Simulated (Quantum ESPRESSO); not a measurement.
# BP (F-43m): from the cell to the phonon bands

Wanted: phonon bands, density of states and zone-centre response of BP (F-43m).

Program: Quantum ESPRESSO 7.5. Level of theory: DFT PBE, scalar-relativistic, plane waves, PseudoDojo norm-conserving pseudopotentials. Results are calculated unless marked as measured.

The experiments to compare with:

“Thermal expansion coefficients of high thermal conducting BAs and BP materials” (2019, arxiv:1906.04101) reports for BP, zinc blende, by single-crystal XRD (Mo K-alpha) (metal-flux-grown single crystal, 100 K): lattice constant a (cubic a at 100 K) 4.5383 ± 0.0008 Å.

For BP, zinc blende (synthetic BP; powder or crystal not specified, 300 K), “Boron phosphide under pressure: in situ study by Raman scattering and X-ray diffraction” (2015, arxiv:1505.05714) gives, by Raman scattering, 514.5 nm, backscattering: Raman mode (TO at Gamma (T2), ambient spectrum) 794 cm⁻¹ [very weak band; the pressure fit in the same paper quotes about 797 cm-1].

This is a report of a sequence of runs, with most program output left out.

## (1) The starting structure

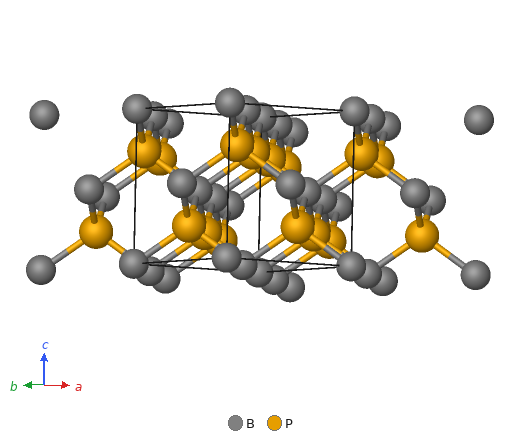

Start, viewed from a free direction; boron grey, phosphorus orange. 2×2×1 cells are drawn. This picture shows the conventional cell, with its axes. Bonds to atoms that aren't drawn are left out. Some periodic images of atoms are drawn too.

As a file:

```
B P
1.0
    -2.26900    0.00000    2.26900
     0.00000    2.26900    2.26900
    -2.26900    2.26900    0.00000
B P
1 1
Direct
  0.00000 0.00000 0.00000
  0.25000 0.25000 0.25000
```

## (2) A probe with smearing

A cheap run with smearing and empty bands tells whether the crystal has a gap, which decides between fixed occupations and smearing later on.

probe.in

```
&control
   calculation = 'scf'
   prefix = 'x'
   outdir = './tmp'
   pseudo_dir = './pseudo'
   tprnfor = .true.
   tstress = .true.
   verbosity = 'high'
/
&system
   ibrav = 2
   celldm(1) = 8.57557715
   nat = 2
   ntyp = 2
   ecutwfc = 84.0
   occupations = 'smearing'
   smearing = 'gaussian'
   degauss = 0.01
/
&electrons
   conv_thr = 1.0d-07
   mixing_beta = 0.7
   electron_maxstep = 100
/
ATOMIC_SPECIES
 B      10.8100  B.upf
 P      30.9738  P.upf
ATOMIC_POSITIONS crystal
 B      0.000000000   0.000000000   0.000000000
 P      0.250000000   0.250000000   0.250000000
K_POINTS automatic
 6 6 6 0 0 0
```

Command:

```bash
OMP_NUM_THREADS=1 mpirun -n 4 pw.x -nk 4 -in probe.in > probe.out
```

Elapsed: 2 s, on 4 MPI ranks of AMD EPYC 9R14 (Zen 4), shared host.

Numbers from this step:

```
volume per atom   : 11.68 Å³
pressure          : 1.137 GPa
gap on the k-mesh : 1.345 eV
```

A gap of 1.3 eV opens on this mesh, so the crystal is taken as an insulator; the start stands at 1.1 GPa.

## (3) Relaxing the cell and atoms

The relaxation runs at a cutoff a fifth above that of the response, since stress converges more slowly with the basis than frequencies do. Forces and stress are brought to rest with tight thresholds.

relax.in

```
&control
   calculation = 'vc-relax'
   prefix = 'x'
   outdir = './tmp'
   pseudo_dir = './pseudo'
   tprnfor = .true.
   tstress = .true.
   forc_conv_thr = 2.0d-05
   etot_conv_thr = 1.0d-07
   nstep = 40
/
&system
   ibrav = 2
   celldm(1) = 8.57557715
   nat = 2
   ntyp = 2
   ecutwfc = 101
   occupations = 'fixed'
   nbnd = 6
/
&electrons
   conv_thr = 1.0d-11
   mixing_beta = 0.7
   electron_maxstep = 100
/
&ions
/
&cell
   press_conv_thr = 0.2
/
ATOMIC_SPECIES
 B      10.8100  B.upf
 P      30.9738  P.upf
ATOMIC_POSITIONS crystal
 B      0.000000000   0.000000000   0.000000000
 P      0.250000000   0.250000000   0.250000000
K_POINTS automatic
 10 10 10 0 0 0
```

Command:

```bash
OMP_NUM_THREADS=1 mpirun -n 4 pw.x -nk 4 -in relax.in > relax.out
```

The job ended after 11 s (4 MPI ranks).

Relaxation path:

```csv
step,energy less that of the first step (eV),largest force (eV/Å),pressure (GPa),volume (Å³)
1,0.0000,0.0000,1.00,23.36
2,-0.0004,0.0000,0.17,23.48
3,-0.0004,0.0000,0.00,23.51
4,-0.0004,0.0000,0.00,23.51
5,-0.0005,0.0000,0.00,23.51
```

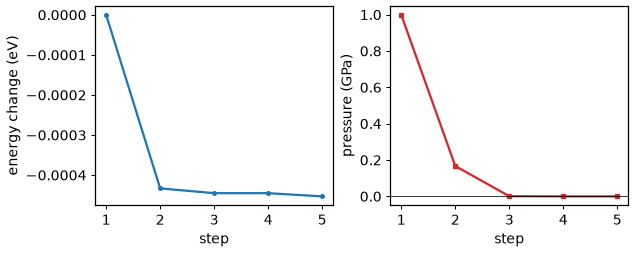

Energy and pressure along the relaxation.

```
conventional cell, symmetrised  before  after  change
                         a (Å)   4.538  4.547  +0.2 %
                         b (Å)   4.538  4.547  +0.2 %
                         c (Å)   4.538  4.547  +0.2 %
              volume (Å³/atom)   11.68  11.75  +0.6 %
```

Final coordinates:

```xyz
2
Lattice="-2.2736 0.0000 2.2736 0.0000 2.2736 2.2736 -2.2736 2.2736 0.0000" Properties=species:S:1:pos:R:3 pbc="T T T"
B     0.0000    0.0000    0.0000
P    -1.1368    1.1368    1.1368
```

The last row of the table of steps is pw.x's closing run on a basis chosen anew for the final cell, so its energy can jump.

Numbers from this step:

* volume per atom: 11.75 Å³
* pressure: 0 GPa
* gap on the k-mesh: 1.260 eV

The volume changes by +0.6 % from the cell with which this run began.

## (4) Self-consistent run for the response

The response is built on this ground state, so it is converged far tighter than an energy would need. With a gap, occupations are fixed, which also allows the response to an electric field.

scf.in

```
&control
   calculation = 'scf'
   prefix = 'x'
   outdir = './tmp'
   pseudo_dir = './pseudo'
   tprnfor = .true.
   tstress = .true.
/
&system
   ibrav = 2
   celldm(1) = 8.59309855
   nat = 2
   ntyp = 2
   ecutwfc = 84.0
   occupations = 'fixed'
   nbnd = 6
/
&electrons
   conv_thr = 1.0d-12
   mixing_beta = 0.7
   electron_maxstep = 100
/
ATOMIC_SPECIES
 B      10.8100  B.upf
 P      30.9738  P.upf
ATOMIC_POSITIONS crystal
 B      0.000000000   0.000000000   0.000000000
 P      0.250000000   0.250000000   0.250000000
K_POINTS automatic
 12 12 12 0 0 0
```

Command:

```bash
OMP_NUM_THREADS=1 mpirun -n 4 pw.x -nk 4 -in scf.in > scf.out
```

Wall time 4 s (4 MPI ranks); 15 s of CPU time.

Read from the output:

```
pressure          : 0.002 GPa
gap on the k-mesh : 1.257 eV
```

The cell stands at 0.002 GPa, close enough for phonons.

## (5) Linear response on the mesh

Linear response treats each wavevector in the unit cell, with no supercell; the 4×4×4 mesh fixes the range of the force constants to be had.

ph.in

```
phonons
&inputph
   prefix = 'x'
   outdir = './tmp'
   fildyn = 'x.dyn'
   tr2_ph = 1.0d-18
   epsil = .true.
   ldisp = .true.
   nq1 = 4
   nq2 = 4
   nq3 = 4
/
```

Command:

```bash
OMP_NUM_THREADS=1 mpirun -n 4 ph.x -nk 4 -in ph.in > ph.out
```

The job ended after 21 min (4 MPI ranks).

Read from the output:

```yaml
miss_of_the_charge_sum_rule: 0.003410 e
largest_acoustic_frequency_at_the_zone_centre_before_the_sum_rule: -0.84 cm⁻¹
highest_optical_zone_centre_mode_no_lo_to_term: 800.0 cm⁻¹
lowest_optical_zone_centre_mode: 800.0 cm⁻¹
mean_high_frequency_dielectric_constant: 9.144
largest_born_charge_in_size_third_of_the_trace: 0.5024 e
lowest_mode_on_the_q_mesh_acoustic_ones_at_the_zone_centre_apart: 178.3 cm⁻¹
```

Frequencies (cm⁻¹) at each irreducible wavevector; negative means imaginary. Frequencies by wavevector:

```
  q (fractions)  star  mode 1  mode 2  mode 3  mode 4  mode 5  mode 6
          0 0 0     1   -0.84   -0.84   -0.84     800     800     800
       0 0 0.25     8   178.3   178.3   343.6   771.7   771.7   786.6
       0 0 -0.5     4     225     225   505.7   752.2     758     758
    0 0.25 0.25     6   239.1   239.1   360.2   740.9   740.9   799.5
    0 0.25 -0.5    24   284.6   362.7   455.8   693.7   720.5     778
   0 0.25 -0.25    12   262.1   352.1   410.4   706.4   733.4   779.5
    0 -0.5 -0.5     3     314     314     525     702     702     781
0.25 -0.5 -0.25     6   367.1     413   434.7   660.9   701.3   771.8
```

Born charge (rows field, columns displacement), before the sum rule (e), principal values of the symmetric part by kind of site:

```csv
atom,atoms with these values,low,middle,high,mean
B1,1,-0.5024,-0.5024,-0.5024,-0.5024
P2,1,0.4989,0.4989,0.4989,0.4989
```

In full for P2:

```
0.4989 0.0000 0.0000
0.0000 0.4989 0.0000
0.0000 0.0000 0.4989
```

High-frequency dielectric tensor:

```
9.14 0.00 0.00
0.00 9.14 0.00
0.00 0.00 9.14
```

The acoustic modes at Γ come out as far as 0.8 cm⁻¹ from zero, where they should vanish, a small numerical error; the Born charges miss their sum rule by 0.0034 e, which is good.

## (6) Fourier transform to real space

The dynamical matrices of the mesh are Fourier-transformed to force constants in real space, after the long-range dipole part is taken out.

q2r.in

```
&input
   fildyn = 'x.dyn'
   zasr = 'simple'
   flfrc = 'x.fc'
/
```

Command:

```bash
q2r.x < q2r.in > q2r.out
```

The job ended after 0.71 s (1 thread).

## (7) Dispersion

From the force constants any wavevector is cheap; points of the mesh come back as solved, but for the sum rule and, in polar crystals, the LO-TO term at Γ; the rest is interpolation.

matdyn.in

```
&input
   asr = 'simple'
   flfrc = 'x.fc'
   flfrq = 'x.freq'
   flvec = 'x.modes'
   q_in_band_form = .true.
   q_in_cryst_coord = .true.
/
8
  0.0000000   0.0000000   0.0000000  12  ! GAMMA
  0.0000000   0.5000000   0.5000000  12  ! X
 -0.0000000   0.6250000   0.3750000   1  ! U
 -0.3750000   0.3750000   0.0000000  12  ! K
  0.0000000   0.0000000   0.0000000  12  ! GAMMA
 -0.0000000   0.5000000   0.0000000  12  ! L
 -0.2500000   0.5000000   0.2500000  12  ! W
  0.0000000   0.5000000   0.5000000   1  ! X
```

Command:

```bash
matdyn.x -in matdyn.in > matdyn.out
```

It took 0.65 s on 1 thread.

This step gave:

- lowest frequency on the path: 0 cm⁻¹

Matdyn.x, sum rule simple. The phonon branches at the labelled points (cm⁻¹):

```csv
point,branch 1,branch 2,branch 3,branch 4,branch 5,branch 6
Γ,0,0,0,800,800,804
X,314,314,525,702,702,781
U,310,400,470,667,706,780
jump to K,310,400,470,667,706,780
Γ,0,0,0,800,800,804
L,225,225,506,752,758,758
W,367,413,435,661,701,772
X,314,314,525,702,702,781
```

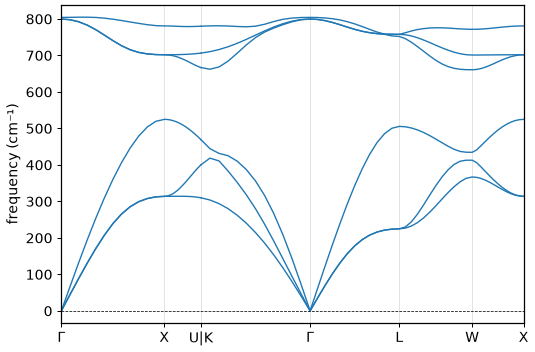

Phonon branches along the path.

All branches are real along the path.

## (8) Sums over the zone

Sums over the zone need many more wavevectors than were solved, so the interpolation is sampled on a dense mesh.

matdyn.in

```
&input
   asr = 'simple'
   flfrc = 'x.fc'
   dos = .true.
   fldos = 'x.dos'
   nk1 = 17
   nk2 = 17
   nk3 = 17
   deltaE = 1.0
/
```

Command:

```bash
matdyn.x -in matdyn.in > matdyn.out
```

Run time: 9 s. Hardware: 1 thread.

Numbers from this step:

* share of modes beyond 3i cm⁻¹ on the dense interpolated mesh: 0
* zero-point energy per atom: 100.0 meV
* heat capacity at 300 K: 14.81 J/(mol atoms K)
* vibrational entropy at 300 K: 10.13 J/(mol atoms K)

The phonon density of states has structure finer than the step of the table below, so its rows give means over 50 cm⁻¹, whole bins alone (the curve runs from 0 to 805 cm⁻¹). Peaks (cm⁻¹: height): total 315.0: 0.0169, 455.0: 0.0147, 705.0: 0.0343, 775.0: 0.0840; B 705.0: 0.0285, 775.0: 0.0733; P 315.0: 0.0139, 455.0: 0.0138, 705.0: 0.00581, 775.0: 0.0107.

Tetrahedra. Table of phonon density of states by wavenumber; means over each step; values in 1/cm⁻¹/cell:

```
wavenumber (cm⁻¹)    total        B        P
               50   1.1e-4   2.9e-5   8.3e-5
              100   5.8e-4   1.5e-4   4.4e-4
              150  0.00156   3.8e-4  0.00118
              200  0.00409   9.5e-4  0.00314
              250   0.0101  0.00219  0.00794
              300   0.0136  0.00256   0.0110
              350  0.00945  0.00148  0.00797
              400  0.00662   8.8e-4  0.00575
              450   0.0107   6.8e-4  0.01000
              500  0.00316   1.0e-4  0.00306
              550        0        0        0
              600        0        0        0
              650  0.00282  0.00273   8.3e-5
              700   0.0188   0.0160  0.00277
              750   0.0215   0.0174  0.00410
```

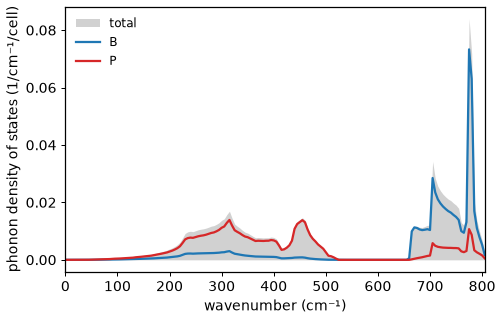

Phonon density of states against wavenumber.

Harmonic thermodynamic functions per atom, summed over the density of states scaled to three modes an atom; melting is ignored. Thermodynamic functions:

| T (K) | F_vib (meV/atom) | S (J/mol-atom/K) | C_V (J/mol-atom/K) |
| --- | --- | --- | --- |
| 0 | 100 | 0 | 0 |
| 50 | 100 | 0.1 | 0.378 |
| 100 | 99.76 | 1.049 | 2.977 |
| 200 | 96.69 | 5.178 | 9.618 |
| 300 | 88.77 | 10.13 | 14.81 |
| 400 | 75.77 | 14.88 | 18.12 |
| 500 | 58.08 | 19.16 | 20.15 |
| 600 | 36.22 | 22.96 | 21.43 |
| 700 | 10.64 | 26.33 | 22.27 |
| 800 | -18.23 | 29.34 | 22.85 |
| 900 | -50.07 | 32.06 | 23.27 |
| 1000 | -84.6 | 34.53 | 23.57 |

At 300 K the heat capacity has reached 59 % of the Dulong-Petit value.

## (9) Modes with the sum rule

A rigid shift of the crystal must cost nothing, but grids and finite bases break this; the acoustic sum rule is imposed before the matrix is diagonalised again. With Born charges the intensities follow, and the static dielectric tensor.

dynmat.in

```
&input
   fildyn = 'x.dyn1'
   asr = 'simple'
   fileig = 'dynmat.eig'
   lperm = .true.
/
```

Command:

```bash
dynmat.x -in dynmat.in > dynmat.out
```

Run time: 0.66 s. Hardware: 1 thread.

Read from the output:

```
mean static dielectric constant : 9.247
```

Unit eigenvectors of the mass-weighted matrix after the sum rule; no LO-TO term. Modes at Γ, with each element's share of the kinetic energy:

| mode | frequency (cm⁻¹) | symmetry | B % | P % |
| --- | --- | --- | --- | --- |
| 1 | 0.0 | acoustic | 26 | 74 |
| 2 | 0.0 | acoustic | 26 | 74 |
| 3 | 0.0 | acoustic | 26 | 74 |
| 4 | 800.0 | T2 | 74 | 26 |
| 5 | 800.0 | T2 | 74 | 26 |
| 6 | 800.0 | T2 | 74 | 26 |

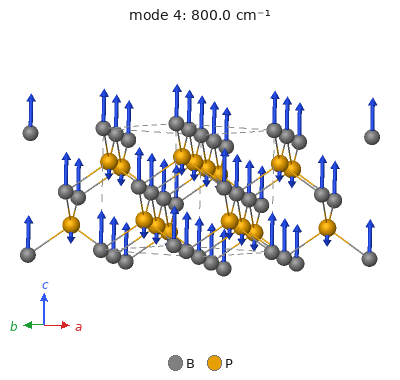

Displacement patterns of mode 4 at Γ; arrows are exaggerated. Bonds to atoms that aren't drawn are left out. 2×2×1 conventional cells are drawn. Some periodic images of atoms are drawn too.

Degenerate modes summed, no LO-TO term. Infrared lines, with heights relative to the strongest:

| position (cm⁻¹) | lines merged | label | IR intensity, relative |
| --- | --- | --- | --- |
| 800 | 3 | T2 | 100 |

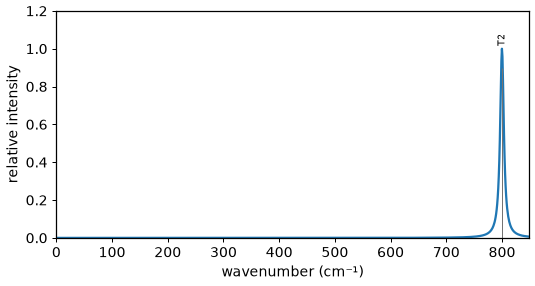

The infrared spectrum, broadened with Lorentzians of width 8 cm⁻¹; bars mark the lines.

Static dielectric tensor (ions relaxed, fixed cell):

```
9.25 0.00 0.00
0.00 9.25 0.00
0.00 0.00 9.25
```

The rule moves no optical mode by more than 0.1 cm⁻¹.

## (10) Check by a frozen phonon

The atoms are moved along one mode, by 0.015 Å at most in any Cartesian component, and the restoring forces give its frequency without the response code: a check of the response kernel of this functional.

frozen.in

```
&control
   calculation = 'scf'
   prefix = 'x'
   outdir = './tmp'
   pseudo_dir = './pseudo'
   tprnfor = .true.
/
&system
   ibrav = 2
   celldm(1) = 8.59309855
   nat = 2
   ntyp = 2
   ecutwfc = 84.0
   occupations = 'fixed'
   nbnd = 6
/
&electrons
   conv_thr = 1.0d-11
   mixing_beta = 0.7
   electron_maxstep = 100
/
ATOMIC_SPECIES
 B      10.8100  B.upf
 P      30.9738  P.upf
ATOMIC_POSITIONS crystal
 B     -0.003298681   0.003298681  -0.003298681
 P      0.251151143   0.248848857   0.251151143
K_POINTS automatic
 12 12 12 0 0 0
```

Command:

```bash
OMP_NUM_THREADS=1 mpirun -n 4 pw.x -nk 4 -in frozen.in > frozen.out
```

The job ended after 9.6 s (4 MPI ranks).

This step gave:

```
gap on the k-mesh              : 1.096 eV
frequency from the forces      : 799.8 cm⁻¹
frequency from linear response : 800 cm⁻¹
```

The forces give 799.8 cm⁻¹ against 800.0 cm⁻¹ from linear response after the sum rule.

## (11) Sum rules set otherwise (asr crystal)

The rule can be imposed in more than one way; the choices should agree where the raw error is small.

dynmat.in

```
&input
   fildyn = 'x.dyn1'
   asr = 'crystal'
   fileig = 'dynmat.eig'
   lperm = .true.
/
```

Command:

```bash
dynmat.x -in dynmat.in > dynmat.out
```

It took 0.64 s on 1 thread.

Zone-centre frequencies as printed; negative means imaginary. Modes:

| mode | frequency (cm⁻¹) |
| --- | --- |
| 1 | 0 |
| 2 | 0 |
| 3 | 0 |
| 4 | 800 |
| 5 | 800 |
| 6 | 800 |

Against the first rule no mode moves by more than 0.1 cm⁻¹.

## (12) Sum rules set otherwise (asr no)

Without the rule the raw error of the acoustic modes shows.

dynmat.in

```
&input
   fildyn = 'x.dyn1'
   asr = 'no'
   fileig = 'dynmat.eig'
   lperm = .true.
/
```

Command:

```bash
dynmat.x -in dynmat.in > dynmat.out
```

Run time: 0.64 s. Hardware: 1 thread.

Zone-centre frequencies as printed; negative means imaginary. Modes:

| mode | frequency (cm⁻¹) |
| --- | --- |
| 1 | -0.84 |
| 2 | -0.84 |
| 3 | -0.84 |
| 4 | 800 |
| 5 | 800 |
| 6 | 800 |

Against the first rule no mode moves by more than 0.9 cm⁻¹.

## (13) The LO-TO splitting (1 0 0)

A longitudinal polar mode sets up a macroscopic field that stiffens it; the term hangs on the direction from which q goes to zero.

dynmat.in

```
&input
   fildyn = 'x.dyn1'
   asr = 'simple'
   fileig = 'dynmat.eig'
   q(1) = 1.0
   q(2) = 0.0
   q(3) = 0.0
/
```

Command:

```bash
dynmat.x -in dynmat.in > dynmat.out
```

Elapsed: 0.63 s, on 1 thread.

This step gave:

```
highest mode moved by the LO-TO term : 804.4 cm⁻¹
```

Zone-centre frequencies as printed; negative means imaginary. Modes:

```csv
mode,frequency (cm⁻¹)
1,0
2,0
3,0
4,800
5,800
6,804.4
```

The field moves one mode, from 800 to 804 cm⁻¹; the others stay.

## (14) The dispersion under another sum rule (asr crystal)

The sum rule corrects the force constants themselves, so it can shift branches at any wavevector, low ones most.

matdyn.in

```
&input
   asr = 'crystal'
   flfrc = 'x.fc'
   flfrq = 'x.freq'
   flvec = 'x.modes'
   q_in_band_form = .true.
   q_in_cryst_coord = .true.
/
8
  0.0000000   0.0000000   0.0000000   8  ! GAMMA
  0.0000000   0.5000000   0.5000000   8  ! X
 -0.0000000   0.6250000   0.3750000   1  ! U
 -0.3750000   0.3750000   0.0000000   8  ! K
  0.0000000   0.0000000   0.0000000   8  ! GAMMA
 -0.0000000   0.5000000   0.0000000   8  ! L
 -0.2500000   0.5000000   0.2500000   8  ! W
  0.0000000   0.5000000   0.5000000   1  ! X
```

Command:

```bash
matdyn.x -in matdyn.in > matdyn.out
```

Wall time 0.64 s (1 thread).

At the labelled points the branches move by no more than 0.1 cm⁻¹.

## (15) A changed mass

Force constants don't depend on the masses, so an isotope effect costs no new response.

matdyn.in

```
&input
   asr = 'simple'
   flfrc = 'x.fc'
   flfrq = 'x.freq'
   flvec = 'x.modes'
   q_in_band_form = .true.
   q_in_cryst_coord = .true.
   amass(1) = 21.62
   amass(2) = 30.974
/
8
  0.0000000   0.0000000   0.0000000   8  ! GAMMA
  0.0000000   0.5000000   0.5000000   8  ! X
 -0.0000000   0.6250000   0.3750000   1  ! U
 -0.3750000   0.3750000   0.0000000   8  ! K
  0.0000000   0.0000000   0.0000000   8  ! GAMMA
 -0.0000000   0.5000000   0.0000000   8  ! L
 -0.2500000   0.5000000   0.2500000   8  ! W
  0.0000000   0.5000000   0.5000000   1  ! X
```

Command:

```bash
matdyn.x -in matdyn.in > matdyn.out
```

Elapsed: 0.63 s, on 1 thread.

(Part 1 of 2 ends here.)

[Host names and launcher messages were left out of these logs when they were recorded.]

[Logs are printed without paths, hosts, clocks, repeated set-up lines and the standing remarks that a program may print on its own settings, such as how far it seeks lower states.]

[Hosts, paths, dates, database ids (printed as entryN), source tags and the programs' standing remarks are cut or masked in the printed files.]
